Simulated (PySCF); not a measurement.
**TPSS/aug-cc-pVDZ run of C2H2O (ethenone)**

What is the vertical ionisation energy of C2H2O (ethenone) at TPSS/aug-cc-pVDZ? 

The calculation is run with PySCF 2.14.0.

1 further run of the same task is left out (set aside as unsound or not needed).

**Measured values to compare with.**

NIST CCCBDB quotes, for the gas: dipole moment 1.42 D.

How close the calculation comes is told below.

### Step 1. The system as given

The species is C2H2O (5 atoms), meant as a singlet with charge 0. SMILES: `C=C=O`. Geometry: relaxed at PBE0-D4/def2-TZVP.

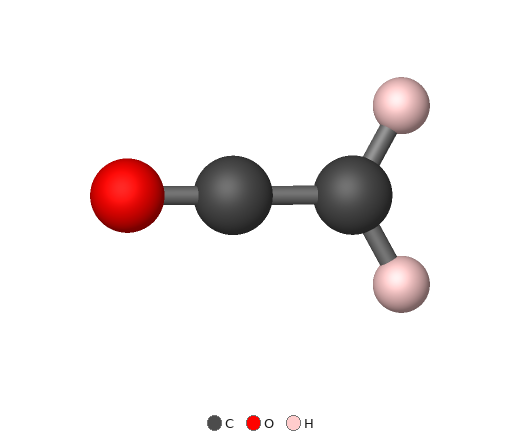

Viewed from a chosen angle; carbon dark grey, oxygen red, hydrogen pink.

### Step 2. A single-point energy at TPSS/aug-cc-pVDZ

The input, input.py:

```python
from pyscf import gto, dft

molecule = gto.Mole()
molecule.atom = '''
C   -0.361800   0.279000  -0.270700
C    0.535300  -0.429800   0.362500
O    1.329000  -1.057000   0.922700
H   -1.204100  -0.217300  -0.729100
H   -0.248500   1.351400  -0.326800
'''
molecule.max_memory = 1860
molecule.spin = 0
molecule.basis = 'aug-cc-pvdz'
molecule.verbose = 4
molecule.build()

mf = dft.RKS(molecule)
mf.xc = 'tpss'
mf.grids.level = 5
mf.conv_tol = 1e-10
mf.kernel()
if not mf.converged:
    mf = mf.newton().run(mf.mo_coeff, mf.mo_occ)

e_final = mf.e_tot
print('E = %.10f Eh' % e_final)
```

Command:

```
$ OMP_NUM_THREADS=1 python input.py
```

The program printed:

```text
PySCF version 2.14.0

[INPUT] num. atoms = 5
[INPUT] num. electrons = 22
[INPUT] charge = 0
[INPUT] spin (= nelec alpha-beta = 2S) = 0
[INPUT] symmetry False subgroup None
[INPUT] Mole.unit = angstrom
[INPUT] Symbol           X                Y                Z      unit          X                Y                Z       unit  Magmom
[INPUT]  1 C     -0.361800000000   0.279000000000  -0.270700000000 AA   -0.683702911868   0.527233588754  -0.511548861920 Bohr   0.0
[INPUT]  2 C      0.535300000000  -0.429800000000   0.362500000000 AA    1.011570394480  -0.812204288338   0.685025720155 Bohr   0.0
[INPUT]  3 O      1.329000000000  -1.057000000000   0.922700000000 AA    2.511446019547  -1.997440513665   1.743650295136 Bohr   0.0
[INPUT]  4 H     -1.204100000000  -0.217300000000  -0.729100000000 AA   -2.275419226589  -0.410637486868  -1.377799317420 Bohr   0.0
[INPUT]  5 H     -0.248500000000   1.351400000000  -0.326800000000 AA   -0.469596941954   2.553775884737  -0.617562497508 Bohr   0.0

nuclear repulsion = 58.7894940394175
number of shells = 34
number of NR pGTOs = 127
number of NR cGTOs = 87
basis = aug-cc-pvdz
ecp = {}

******** <class 'pyscf.dft.rks.RKS'> ********
method = RKS
initial guess = minao
damping factor = 0
level_shift factor = 0
DIIS = <class 'pyscf.scf.diis.CDIIS'>
diis_start_cycle = 1
diis_space = 8
diis_damp = 0
SCF conv_tol = 1e-10
SCF conv_tol_grad = None
SCF max_cycles = 50
direct_scf = True
direct_scf_tol = 1e-13
XC library pyscf.dft.libxc version 7.0.0
    S. Lehtola, C. Steigemann, M. J.T. Oliveira, and M. A.L. Marques.,  SoftwareX 7, 1–5 (2018)
XC functionals = tpss
    J. Tao, J. P. Perdew, V. N. Staroverov, and G. E. Scuseria.,  Phys. Rev. Lett. 91, 146401 (2003)
    J. Tao, J. P. Perdew, V. N. Staroverov, and G. E. Scuseria.,  Phys. Rev. Lett. 91, 146401 (2003)
radial grids:
    Treutler-Ahlrichs [JCP 102, 346 (1995); DOI:10.1063/1.469408] (M4) radial grids

becke partition: Becke, JCP 88, 2547 (1988); DOI:10.1063/1.454033
pruning grids: <function nwchem_prune>
grids dens level: 5
symmetrized grids: False
atomic radii adjust function: <function treutler_atomic_radii_adjust>
small_rho_cutoff = 0
Set gradient conv threshold to 1e-05
Initial guess from minao.
tot grids = 176016
init E= -153.010587219264
  HOMO = -0.282869154397086  LUMO = -0.107712579522883  gap/eV = 4.76625
cycle= 1 E= -152.555717817323  delta_E= 0.455  |g|= 0.675  |ddm|= 3.67
  HOMO = -0.137701786667165  LUMO = -0.023686156410458  gap/eV = 3.10252
cycle= 2 E= -152.108350805201  delta_E= 0.447  |g|= 1.64  |ddm|= 1.69
  HOMO = -0.187658615629813  LUMO = -0.0609011809873534  gap/eV = 3.44925
cycle= 3 E= -152.614094392519  delta_E= -0.506  |g|= 0.352  |ddm|= 1.47
  HOMO = -0.215438406663193  LUMO = -0.0632089315316531  gap/eV = 4.14238
cycle= 4 E= -152.644792825164  delta_E= -0.0307  |g|= 0.0937  |ddm|= 0.396
  HOMO = -0.220302631004594  LUMO = -0.0758936810700996  gap/eV = 3.92957
cycle= 5 E= -152.646903794466  delta_E= -0.00211  |g|= 0.0305  |ddm|= 0.114
  HOMO = -0.215980254259641  LUMO = -0.0705910903577243  gap/eV = 3.95624
cycle= 6 E= -152.647179313768  delta_E= -0.000276  |g|= 0.00473  |ddm|= 0.0392
  HOMO = -0.215922339270459  LUMO = -0.0707188122875317  gap/eV = 3.95119
cycle= 7 E= -152.647185971143  delta_E= -6.66e-06  |g|= 0.00019  |ddm|= 0.00507
  HOMO = -0.215947494065732  LUMO = -0.0707375194694082  gap/eV = 3.95136
cycle= 8 E= -152.647185982431  delta_E= -1.13e-08  |g|= 4.76e-05  |ddm|= 0.000347
  HOMO = -0.21594625887911  LUMO = -0.0707365445054298  gap/eV = 3.95136
cycle= 9 E= -152.647185983063  delta_E= -6.32e-10  |g|= 6e-06  |ddm|= 8.61e-05
  HOMO = -0.215946110713049  LUMO = -0.0707360278437257  gap/eV = 3.95137
cycle= 10 E= -152.647185983071  delta_E= -8.5e-12  |g|= 8.78e-07  |ddm|= 8.47e-06
  HOMO = -0.215946175216228  LUMO = -0.0707362499309001  gap/eV = 3.95136
Extra cycle  E= -152.64718598307  delta_E= 1.02e-12  |g|= 2.77e-06  |ddm|= 3.13e-06
converged SCF energy = -152.64718598307
E = -152.6471859831 Eh
```

Wall time 21 s (1 thread of Arm Neoverse V2, shared host); peak memory 0.47 GiB.

### Step 3. The doublet cation, same level

The input, input.py:

```python
from pyscf import gto, dft

mol = gto.Mole()
mol.atom = '''
C     -0.361800     0.279000    -0.270700
C      0.535300    -0.429800     0.362500
O      1.329000    -1.057000     0.922700
H     -1.204100    -0.217300    -0.729100
H     -0.248500     1.351400    -0.326800
'''
mol.max_memory = 1860
mol.basis = 'aug-cc-pvdz'
mol.spin = 1
mol.charge = 1
mol.verbose = 4
mol.build()

mf = dft.UKS(mol)
mf.xc = 'tpss'
mf.conv_tol = 1e-10
mf.grids.level = 5
mf.kernel()
if not mf.converged:
    mf = mf.newton().run(mf.mo_coeff, mf.mo_occ)

e_final = mf.e_tot
print('E = %.10f Eh' % e_final)
```

Command:

```
$ OMP_NUM_THREADS=1 python input.py
```

The program printed:

```text
PySCF version 2.14.0

[INPUT] num. atoms = 5
[INPUT] num. electrons = 21
[INPUT] charge = 1
[INPUT] spin (= nelec alpha-beta = 2S) = 1
[INPUT] symmetry False subgroup None
[INPUT] Mole.unit = angstrom
[INPUT] Symbol           X                Y                Z      unit          X                Y                Z       unit  Magmom
[INPUT]  1 C     -0.361800000000   0.279000000000  -0.270700000000 AA   -0.683702911868   0.527233588754  -0.511548861920 Bohr   0.0
[INPUT]  2 C      0.535300000000  -0.429800000000   0.362500000000 AA    1.011570394480  -0.812204288338   0.685025720155 Bohr   0.0
[INPUT]  3 O      1.329000000000  -1.057000000000   0.922700000000 AA    2.511446019547  -1.997440513665   1.743650295136 Bohr   0.0
[INPUT]  4 H     -1.204100000000  -0.217300000000  -0.729100000000 AA   -2.275419226589  -0.410637486868  -1.377799317420 Bohr   0.0
[INPUT]  5 H     -0.248500000000   1.351400000000  -0.326800000000 AA   -0.469596941954   2.553775884737  -0.617562497508 Bohr   0.0

nuclear repulsion = 58.7894940394175
number of shells = 34
number of NR pGTOs = 127
number of NR cGTOs = 87
basis = aug-cc-pvdz
ecp = {}

[... 35 lines left out ...]
WARN: HOMO -0.282869154397085 >= LUMO -0.282869154397082
[... 50 lines left out ...]
converged SCF energy = -152.295198918726  <S^2> = 0.75624043  2S+1 = 2.0062307
E = -152.2951989187 Eh
```

Wall time 47 s (1 thread of Arm Neoverse V2, shared host); peak memory 0.48 GiB.

### Step 4. What came out

At TPSS/aug-cc-pVDZ:

```
                                          quantity          value
                       singlet C2H2O: total energy  -152.64719 Eh
                      singlet C2H2O: dipole moment         1.39 D
                        singlet C2H2O: HOMO energy       -5.88 eV
                        singlet C2H2O: LUMO energy       -1.92 eV
                      singlet C2H2O: HOMO–LUMO gap        3.95 eV
                      doublet cation: total energy  -152.29520 Eh
doublet cation: HOMO energy (highest over α and β)      -15.34 eV
 doublet cation: LUMO energy (lowest over α and β)      -13.28 eV
                              doublet cation: ⟨S²⟩          0.756
vertical ionisation energy (to the doublet cation)       9.578 eV
```

**Reading.** Removing an electron at fixed nuclei costs 9.58 eV (924 kJ/mol). −ε(HOMO) before ionisation, 5.88 eV, is 3.70 eV below this ionisation energy. At TPSS/aug-cc-pVDZ: The measured dipole moment is 1.42 D (NIST CCCBDB); the computed value is 0.03 D (1.8 %) too low. Mulliken charges (doublet cation) run from -0.12 on H4 to +0.75 on C1; in a basis this large or diffuse they mean little.
